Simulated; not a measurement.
**Run report: C₃H₉Cl₂GaOSi, molecular dynamics**

System: C₃H₉Cl₂GaOSi.
Method: RKS revPBE-d3bjatm/def2-SVP.

The geometry comes from this level: PBE0-D4/def2-TZVP. Figures and captions count atoms from 1; the log counts them from 0 in places.

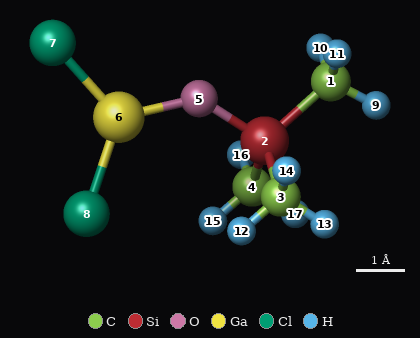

**Figure 1.** The starting structure (ball-and-stick view, seen at a tilt; atoms are numbered from 1 in the order of the input). Sticks mark near contacts.

**Input**
```yaml
crystal:
  periodic: [false, false, false]
  atoms:
    - {symbol: C, position_ang: [0.690151, 1.510530, -1.460513]}
    - {symbol: Si, position_ang: [0.106718, 0.166039, -0.311354]}
    - {symbol: C, position_ang: [1.348849, -1.225224, -0.221927]}
    - {symbol: C, position_ang: [-1.558748, -0.491947, -0.840156]}
    - {symbol: O, position_ang: [-0.035241, 0.865657, 1.187994]}
    - {symbol: Ga, position_ang: [-0.510565, 0.307511, 2.773547]}
    - {symbol: Cl, position_ang: [-0.508449, 1.652138, 4.402876]}
    - {symbol: Cl, position_ang: [-1.093673, -1.710993, 3.091737]}
    - {symbol: H, position_ang: [0.810904, 1.130901, -2.478927]}
    - {symbol: H, position_ang: [-0.025826, 2.335556, -1.490099]}
    - {symbol: H, position_ang: [1.652307, 1.912231, -1.133321]}
    - {symbol: H, position_ang: [1.016832, -2.006846, 0.467252]}
    - {symbol: H, position_ang: [1.489801, -1.687770, -1.202877]}
    - {symbol: H, position_ang: [2.322717, -0.862755, 0.117948]}
    - {symbol: H, position_ang: [-1.911806, -1.268313, -0.155530]}
    - {symbol: H, position_ang: [-2.306996, 0.304757, -0.866502]}
    - {symbol: H, position_ang: [-1.505977, -0.932075, -1.839950]}
basis:
  gaussian: {orbitals: def2-SVP}
hamiltonian: {xc: {name: revPBE}, dispersion: d3bjatm}
md: {timestep: 1 fs, n_steps: 30, ensemble: nvt_langevin, temperature: 500, initial_velocities: maxwell_boltzmann, friction: 0.01, seed: 278}
```

Run on 4 CPU threads, shared host.

Run as:
```bash
dft run in.yaml --threads 4 --pin off --events-out ev --progress --plain --max-ram 66560MiB --backend cuda --devices 0, --max-vram 37GiB
```

**Log**
```
Functional definition: revPBE
  name "revPBE"
  cite "Zhang & Yang, Phys. Rev. Lett. 80, 890 (1998) doi:10.1103/PhysRevLett.80.890"
  cite "Perdew, Burke & Ernzerhof, Phys. Rev. Lett. 77, 3865 (1996) doi:10.1103/PhysRevLett.77.3865"
  parameter kappa = 1.245
  parameter beta = 0.06672455060314922
  exchange = pbe_x(kappa = kappa, mu = beta*pi^2/3)
  correlation = pbe_c(beta = beta)
2080 factors; their error is unknown
mean field evaluation 1: about -90556.2620 eV, gradient 1.0e2 eV
mean field evaluation 2: about -90442.3724 eV, gradient 2.2e2 eV
mean field evaluation 4: about -90578.5650 eV, gradient 1.5e1 eV
mean field evaluation 8: about -90579.0911 eV, gradient 1.8e-1 eV
mean field evaluation 16: about -90578.9788 eV, gradient 1.3e-3 eV
mean field -90578.97877263 eV, -3328.7160732570 hartree, gradient 1.6e-5 eV, S^2 0.000000; 0 other end points of the search recorded, 0 dependent functions left out
the calculation of the forces begins
reference -90578.97883264 eV, -3328.7160754624 hartree; 57, 57 occupied and 130, 130 virtual orbitals, 2080 factors
md step     0: t =     0.00 fs  T =   470.6 K  F+E_penalty+E_count = -90580.10071273 eV  E_kin = 1.034080 eV  (30 SCF iters)
these checks for a lower state are left out or cut short: starts, cluster_reference, orbital_swaps, neighbouring_geometries, increment
2080 factors; their error is unknown
mean field -90578.92714762 eV, -3328.7141760731 hartree, gradient 2.4e-5 eV, S^2 0.000000; 0 other end points of the search recorded, 0 dependent functions left out
the calculation of the forces begins
reference -90578.92720753 eV, -3328.7141782749 hartree; 57, 57 occupied and 130, 130 virtual orbitals, 2080 factors
md step     1: t =     1.00 fs  T =   458.4 K  F+E_penalty+E_count = -90580.05093336 eV  E_kin = 1.007200 eV  (30 SCF iters, 3 dispersion substeps)
[... from here on the SCF iterations and repeated set-up lines of each step are left out, up to the last step ...]
md step     2: t =     2.00 fs  T =   405.1 K  F+E_penalty+E_count = -90579.95020594 eV  E_kin = 0.890070 eV  (30 SCF iters, 3 dispersion substeps)
md step     3: t =     3.00 fs  T =   365.7 K  F+E_penalty+E_count = -90579.86024018 eV  E_kin = 0.803663 eV  (30 SCF iters, 3 dispersion substeps)
md step     4: t =     4.00 fs  T =   330.0 K  F+E_penalty+E_count = -90579.79494227 eV  E_kin = 0.725090 eV  (30 SCF iters, 3 dispersion substeps)
md step     5: t =     5.00 fs  T =   315.5 K  F+E_penalty+E_count = -90579.73340591 eV  E_kin = 0.693356 eV  (30 SCF iters, 3 dispersion substeps)
md step     6: t =     6.00 fs  T =   288.8 K  F+E_penalty+E_count = -90579.66226875 eV  E_kin = 0.634642 eV  (30 SCF iters, 3 dispersion substeps)
md step     7: t =     7.00 fs  T =   242.0 K  F+E_penalty+E_count = -90579.60489759 eV  E_kin = 0.531790 eV  (30 SCF iters, 3 dispersion substeps)
md step     8: t =     8.00 fs  T =   243.1 K  F+E_penalty+E_count = -90579.58917221 eV  E_kin = 0.534193 eV  (30 SCF iters, 3 dispersion substeps)
md step     9: t =     9.00 fs  T =   271.9 K  F+E_penalty+E_count = -90579.61948199 eV  E_kin = 0.597568 eV  (30 SCF iters, 3 dispersion substeps)
md step    10: t =    10.00 fs  T =   273.5 K  F+E_penalty+E_count = -90579.65780393 eV  E_kin = 0.600937 eV  (30 SCF iters, 3 dispersion substeps)
md step    11: t =    11.00 fs  T =   293.2 K  F+E_penalty+E_count = -90579.68710988 eV  E_kin = 0.644263 eV  (30 SCF iters, 3 dispersion substeps)
md step    12: t =    12.00 fs  T =   290.0 K  F+E_penalty+E_count = -90579.70076421 eV  E_kin = 0.637215 eV  (30 SCF iters, 3 dispersion substeps)
md step    13: t =    13.00 fs  T =   289.5 K  F+E_penalty+E_count = -90579.70925272 eV  E_kin = 0.636059 eV  (30 SCF iters, 3 dispersion substeps)
md step    14: t =    14.00 fs  T =   279.3 K  F+E_penalty+E_count = -90579.71879430 eV  E_kin = 0.613680 eV  (30 SCF iters, 3 dispersion substeps)
md step    15: t =    15.00 fs  T =   281.1 K  F+E_penalty+E_count = -90579.71199658 eV  E_kin = 0.617634 eV  (31 SCF iters, 3 dispersion substeps)
md step    16: t =    16.00 fs  T =   265.1 K  F+E_penalty+E_count = -90579.70585993 eV  E_kin = 0.582611 eV  (31 SCF iters, 3 dispersion substeps)
md step    17: t =    17.00 fs  T =   270.9 K  F+E_penalty+E_count = -90579.70551017 eV  E_kin = 0.595310 eV  (31 SCF iters, 3 dispersion substeps)
md step    18: t =    18.00 fs  T =   286.1 K  F+E_penalty+E_count = -90579.69918037 eV  E_kin = 0.628683 eV  (31 SCF iters, 3 dispersion substeps)
md step    19: t =    19.00 fs  T =   271.3 K  F+E_penalty+E_count = -90579.69672695 eV  E_kin = 0.596148 eV  (31 SCF iters, 3 dispersion substeps)
md step    20: t =    20.00 fs  T =   281.8 K  F+E_penalty+E_count = -90579.72350068 eV  E_kin = 0.619215 eV  (31 SCF iters, 3 dispersion substeps)
md step    21: t =    21.00 fs  T =   294.2 K  F+E_penalty+E_count = -90579.75427883 eV  E_kin = 0.646384 eV  (31 SCF iters, 3 dispersion substeps)
md step    22: t =    22.00 fs  T =   321.5 K  F+E_penalty+E_count = -90579.75174790 eV  E_kin = 0.706398 eV  (31 SCF iters, 3 dispersion substeps)
md step    23: t =    23.00 fs  T =   332.3 K  F+E_penalty+E_count = -90579.71348877 eV  E_kin = 0.730130 eV  (31 SCF iters, 3 dispersion substeps)
md step    24: t =    24.00 fs  T =   314.7 K  F+E_penalty+E_count = -90579.67612805 eV  E_kin = 0.691539 eV  (31 SCF iters, 3 dispersion substeps)
md step    25: t =    25.00 fs  T =   296.5 K  F+E_penalty+E_count = -90579.65558784 eV  E_kin = 0.651490 eV  (31 SCF iters, 3 dispersion substeps)
md step    26: t =    26.00 fs  T =   287.7 K  F+E_penalty+E_count = -90579.64891932 eV  E_kin = 0.632295 eV  (31 SCF iters, 3 dispersion substeps)
md step    27: t =    27.00 fs  T =   298.1 K  F+E_penalty+E_count = -90579.64799432 eV  E_kin = 0.654972 eV  (31 SCF iters, 3 dispersion substeps)
md step    28: t =    28.00 fs  T =   310.3 K  F+E_penalty+E_count = -90579.62572175 eV  E_kin = 0.681946 eV  (31 SCF iters, 3 dispersion substeps)
md step    29: t =    29.00 fs  T =   310.4 K  F+E_penalty+E_count = -90579.58797963 eV  E_kin = 0.682087 eV  (31 SCF iters, 3 dispersion substeps)
these checks for a lower state are left out or cut short: starts, cluster_reference, orbital_swaps, neighbouring_geometries, increment
2080 factors; their error is unknown
mean field -90578.51453899 eV, -3328.6990129857 hartree, gradient 1.4e-5 eV, S^2 0.000000; 0 other end points of the search recorded, 0 dependent functions left out
the calculation of the forces begins
reference -90578.51459979 eV, -3328.6990152198 hartree; 57, 57 occupied and 130, 130 virtual orbitals, 2080 factors
2080 factors; their error is unknown
mean field evaluation 256: about -90432.1129 eV, gradient 2.2e2 eV
mean field -90578.51453899 eV, -3328.6990129857 hartree, gradient 1.4e-5 eV, S^2 0.000000; 1 other end points of the search recorded, 0 dependent functions left out
the calculation of the forces begins
reference -90578.51459979 eV, -3328.6990152198 hartree; 57, 57 occupied and 130, 130 virtual orbitals, 2080 factors
md step    30: t =    30.00 fs  T =   297.1 K  F+E_penalty+E_count = -90579.58183735 eV  E_kin = 0.652747 eV  (31 SCF iters, 3 dispersion substeps)
```

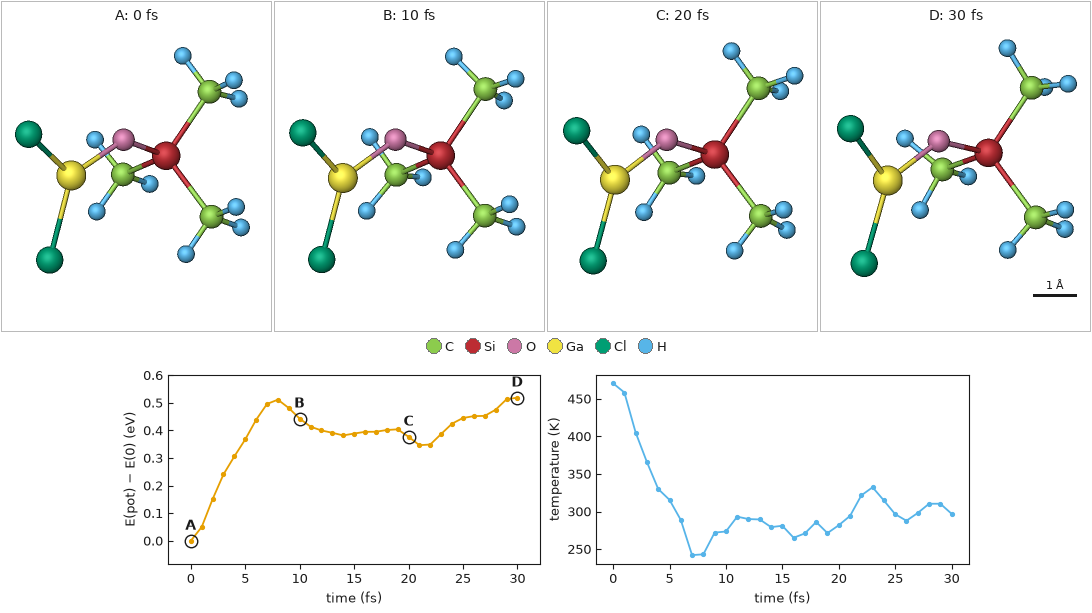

**Figure 2.** Frames of the molecular dynamics (ball-and-stick, seen at an oblique angle) above the curves, on which the letters mark them. The trajectory kept here has 31 frames over 30 fs. The temperature starts at 471 K, ranges from 242 to 471 K and averages 295 K over the second half. The potential energy ends 0.519 eV above its first value. After an unweighted best fit of the last frame on the first, the root-mean-square displacement is 0.22 Å, and H9 has moved furthest (0.50 Å).

```
Total energy: -90579.58189815 eV, -3328.7382377111 hartree
Atom 0 at     0.650715     1.602689    -1.623959 Å, force     0.678804     0.211372     0.027560 eV/Å
Atom 1 at     0.147585     0.251464    -0.383163 Å, force    -0.387255     0.069452     0.686424 eV/Å
Atom 2 at     1.445081    -1.226666    -0.300901 Å, force     0.257904     2.412835    -1.290178 eV/Å
Atom 3 at    -1.595463    -0.346745    -0.882324 Å, force    -0.943530    -0.055511     1.565970 eV/Å
Atom 4 at    -0.097175     0.858713     1.256205 Å, force     0.624441    -0.193168    -1.609265 eV/Å
Atom 5 at    -0.528383     0.205853     2.838773 Å, force     0.327499     1.383044    -0.035162 eV/Å
Atom 6 at    -0.426999     1.773645     4.327703 Å, force    -0.065636    -0.246405     0.096403 eV/Å
Atom 7 at    -1.129377    -1.761386     3.208161 Å, force    -0.294008    -1.061756     0.204015 eV/Å
Atom 8 at     0.277570     1.386673    -2.667878 Å, force     0.638866    -0.369878     0.496158 eV/Å
Atom 9 at     0.164542     2.575828    -1.440785 Å, force    -0.080028     0.199316     0.504694 eV/Å
Atom 10 at     1.774170     1.774625    -1.556448 Å, force    -0.842480    -0.099168    -0.472763 eV/Å
Atom 11 at     1.090952    -1.883389     0.440584 Å, force    -0.603147    -1.596835     1.310337 eV/Å
Atom 12 at     1.561578    -1.703714    -1.281703 Å, force    -0.382883    -0.418123    -0.335136 eV/Å
Atom 13 at     2.494080    -0.936127    -0.064463 Å, force    -0.275615     0.338696     0.292699 eV/Å
Atom 14 at    -1.786241    -1.185177    -0.120385 Å, force    -0.053531     0.432210    -0.998520 eV/Å
Atom 15 at    -2.494384     0.390100    -0.708869 Å, force     1.613436    -0.813657    -0.394397 eV/Å
Atom 16 at    -1.603975    -0.729749    -1.918066 Å, force    -0.212837    -0.192424    -0.048841 eV/Å
Dipole moment:     0.092174    -0.205098    -0.426875 e Å
```

**Trajectory as extended XYZ (Å, eV, eV/Å), 6 of the 31 frames kept, from step=0 to step=30**
```
17
Properties=species:S:1:pos:R:3:forces:R:3 step=0 time_fs=0.0 energy=-90580.10071 temperature=470.6
C     0.6902    1.5105   -1.4605   -0.0369  -0.0920   0.0640
Si    0.1067    0.1660   -0.3114    0.0741  -0.4347  -0.8650
C     1.3488   -1.2252   -0.2219   -0.0776   0.0689  -0.0053
C    -1.5587   -0.4919   -0.8402    0.0957   0.0254   0.0315
O    -0.0352    0.8657    1.1880    0.1103   0.8804   0.5225
Ga   -0.5106    0.3075    2.7735   -0.0617  -0.0740   0.2034
Cl   -0.5084    1.6521    4.4029    0.0020   0.3973   0.4738
Cl   -1.0937   -1.7110    3.0917   -0.1654  -0.5931   0.0667
H     0.8109    1.1309   -2.4789    0.0584  -0.1941  -0.5054
H    -0.0258    2.3356   -1.4901   -0.3611   0.4180  -0.0142
H     1.6523    1.9122   -1.1333    0.4859   0.2044   0.1659
H     1.0168   -2.0068    0.4673   -0.1731  -0.3702   0.3466
H     1.4898   -1.6878   -1.2029    0.0747  -0.2301  -0.4938
H     2.3227   -0.8628    0.1179    0.4889   0.1829   0.1743
H    -1.9118   -1.2683   -0.1555   -0.1621  -0.3729   0.3490
H    -2.3070    0.3048   -0.8665   -0.3766   0.4013  -0.0097
H    -1.5060   -0.9321   -1.8399    0.0246  -0.2175  -0.5044
17
Properties=species:S:1:pos:R:3:forces:R:3 step=6 time_fs=6.0 energy=-90579.66227 temperature=288.8
C     0.7158    1.5441   -1.5127   -1.5604  -0.5306  -0.1843
Si    0.1277    0.1738   -0.3231    0.0430   0.7806  -0.4873
C     1.3199   -1.2066   -0.2552    1.9818  -0.1434  -0.6529
C    -1.5223   -0.4875   -0.8017   -2.4904   0.3329  -0.7866
O    -0.0595    0.8695    1.1856    0.1575   0.4818   0.8953
Ga   -0.5174    0.2774    2.7976    0.4060   1.0174  -0.8076
Cl   -0.4855    1.6692    4.3764    0.0014   0.4880   0.6171
Cl   -1.0900   -1.6905    3.1090   -0.4230  -1.5051   0.2295
H     0.5747    1.0452   -2.5345    0.8056   0.7077   0.6923
H    -0.0952    2.3403   -1.4724    0.8885  -0.2580   0.0119
H     1.7305    1.9194   -1.2211   -0.4326  -0.0888  -0.5736
H     0.9182   -1.9229    0.4801    0.3384  -0.5103  -0.0844
H     1.5903   -1.6336   -1.2694   -0.7572  -0.1552   0.6384
H     2.3406   -0.8165    0.0348   -0.5901  -0.2307   0.4355
H    -2.0611   -1.2685   -0.1755    0.8885   0.3548  -0.3356
H    -2.2928    0.3738   -0.8103    0.8515  -0.7008  -0.0778
H    -1.4872   -0.8426   -1.8709   -0.1086  -0.0401   0.4699
17
Properties=species:S:1:pos:R:3:forces:R:3 step=12 time_fs=12.0 energy=-90579.70076 temperature=290.0
C     0.7054    1.5762   -1.5683   -1.0500  -1.1451   1.4110
Si    0.1426    0.1844   -0.3343   -0.2579   0.8461  -0.5290
C     1.3363   -1.1922   -0.2844   -0.0913  -1.4504   0.9825
C    -1.5361   -0.4721   -0.7992    0.3050   0.4123  -1.2627
O    -0.0660    0.8786    1.1871    0.1806   0.1312   0.9253
Ga   -0.5206    0.2514    2.8155    0.7248   1.9168  -1.3525
Cl   -0.4743    1.6967    4.3546   -0.0042   0.3968   0.5519
Cl   -1.0902   -1.6848    3.1317   -0.5968  -2.0925   0.3379
H     0.5624    1.1146   -2.5351    0.0357  -0.1707  -1.0588
H    -0.0326    2.3751   -1.4399   -0.0399   0.5714  -0.1185
H     1.7318    1.9133   -1.4389    0.4850   0.2382   0.1264
H     0.9013   -1.9520    0.4598    0.6929   0.5942  -0.6613
H     1.5195   -1.7108   -1.2365   -0.1171  -0.0787  -0.2971
H     2.2958   -0.8110    0.0665    0.6400  -0.0290   0.3886
H    -2.0431   -1.2578   -0.2554   -0.0177  -0.6647   0.6536
H    -2.1719    0.3987   -0.7951   -0.9089   0.9005   0.1864
H    -1.5191   -0.7368   -1.8697    0.0196  -0.3764  -0.2838
17
Properties=species:S:1:pos:R:3:forces:R:3 step=18 time_fs=18.0 energy=-90579.69918 temperature=286.1
C     0.6813    1.5792   -1.5962    0.6127   0.0383  -0.3894
Si    0.1478    0.1991   -0.3539    0.0545   0.6174   0.2786
C     1.3740   -1.2024   -0.2984    1.1776   0.5187  -0.7286
C    -1.5476   -0.4380   -0.8228   -1.0304   0.5709   0.2467
O    -0.0767    0.8828    1.2189    0.3717  -0.2129  -0.3395
Ga   -0.5277    0.2288    2.8285    0.7577   2.2412  -1.1203
Cl   -0.4627    1.7229    4.3400   -0.0228   0.2098   0.4343
Cl   -1.1026   -1.6969    3.1531   -0.6394  -2.2312   0.3793
H     0.5693    1.2205   -2.6736   -0.3635   0.2919   0.8590
H     0.0716    2.4926   -1.3950   -0.0817  -0.2217  -0.3417
H     1.7574    1.9501   -1.5956   -0.6540  -0.5231   0.5088
H     1.0083   -1.9335    0.3801   -0.6690  -1.1719   1.2811
H     1.4512   -1.7685   -1.2692    0.2970   0.5871   0.3035
H     2.3700   -0.8674    0.1197   -0.4146  -0.2590  -0.6115
H    -1.9678   -1.2951   -0.1894    0.4529   0.9216  -0.5776
H    -2.2136    0.4991   -0.7457    0.3547  -1.1401  -0.0211
H    -1.5285   -0.7191   -1.8905   -0.2036  -0.2368  -0.1617
17
Properties=species:S:1:pos:R:3:forces:R:3 step=24 time_fs=24.0 energy=-90579.67613 temperature=314.7
C     0.6633    1.5821   -1.6164   -0.2096   0.7904   0.6863
Si    0.1446    0.2247   -0.3684   -0.0836   0.3350   0.6295
C     1.4097   -1.2087   -0.3062   -0.9090  -1.4708   1.0313
C    -1.5807   -0.3879   -0.8524    2.0508  -0.6313  -0.6640
O    -0.0863    0.8773    1.2512    0.5335  -0.2409  -1.3945
Ga   -0.5324    0.2143    2.8353    0.5594   1.8584  -0.4959
Cl   -0.4439    1.7470    4.3310   -0.0483  -0.0003   0.2999
Cl   -1.1187   -1.7263    3.1807   -0.5077  -1.7460   0.3160
H     0.4477    1.3969   -2.6699   -0.2787  -0.6857  -0.5207
H     0.1457    2.5524   -1.4388   -0.2352  -0.1665   0.3142
H     1.7143    1.8833   -1.6074    0.6961  -0.1683   0.2697
H     1.0304   -1.9982    0.4965    0.3938   1.1308  -1.4521
H     1.4790   -1.7292   -1.3107    0.0218   0.2916   0.6789
H     2.4231   -0.9686    0.0682    0.0958   0.3302  -0.2522
H    -1.8137   -1.1914   -0.1676   -0.4512  -0.8155   0.3705
H    -2.2517    0.4212   -0.7087   -1.2271   1.2001  -0.0128
H    -1.5251   -0.7365   -1.9083   -0.4009  -0.0111   0.1960
17
Properties=species:S:1:pos:R:3:forces:R:3 step=30 time_fs=30.0 energy=-90579.58184 temperature=297.1
C     0.6507    1.6027   -1.6240    0.6788   0.2114   0.0276
Si    0.1476    0.2515   -0.3832   -0.3873   0.0695   0.6864
C     1.4451   -1.2267   -0.3009    0.2579   2.4128  -1.2902
C    -1.5955   -0.3467   -0.8823   -0.9435  -0.0555   1.5660
O    -0.0972    0.8587    1.2562    0.6244  -0.1932  -1.6093
Ga   -0.5284    0.2059    2.8388    0.3275   1.3830  -0.0352
Cl   -0.4270    1.7736    4.3277   -0.0656  -0.2464   0.0964
Cl   -1.1294   -1.7614    3.2082   -0.2940  -1.0618   0.2040
H     0.2776    1.3867   -2.6679    0.6389  -0.3699   0.4962
H     0.1645    2.5758   -1.4408   -0.0800   0.1993   0.5047
H     1.7742    1.7746   -1.5564   -0.8425  -0.0992  -0.4728
H     1.0910   -1.8834    0.4406   -0.6031  -1.5968   1.3103
H     1.5616   -1.7037   -1.2817   -0.3829  -0.4181  -0.3351
H     2.4941   -0.9361   -0.0645   -0.2756   0.3387   0.2927
H    -1.7862   -1.1852   -0.1204   -0.0535   0.4322  -0.9985
H    -2.4944    0.3901   -0.7089    1.6134  -0.8137  -0.3944
H    -1.6040   -0.7297   -1.9181   -0.2128  -0.1924  -0.0488
```

**Summary**

| quantity | value |
| --- | --- |
| outcome | finished |
| mean temperature over the second half | 295 K |
| trajectory | 30 steps, 30 fs |
| ensemble | nvt_langevin |
| temperature in the input | 500 K |
| time step | 1 fs |
| potential energy (last step) | −90579.5819 eV |
| mean-field energy (last step) | −90578.5146 eV |
| dispersion energy (last step) | −1.0673 eV |
| SCF solution under orbital rotations (last step) | stable |
| largest force (length of the vector) (last step) | 2.748 eV/Å |
| dipole moment (last step) | 2.32 D |
| wall time | 37 s (CPU time 56 s) |
| peak memory | 0.83 GiB |

**Remarks**

So short a trajectory is not equilibrated. The logged temperature at the start can lie below the typed one, since it is counted over all degrees of freedom. The temperature stays far from the 500 K of the thermostat over the second half: the run isn't equilibrated.

Hardware used: one NVIDIA H100 GPU, with 4 threads of AMD EPYC 7R13. The machine and GPU were shared with other jobs. The program was a development build.
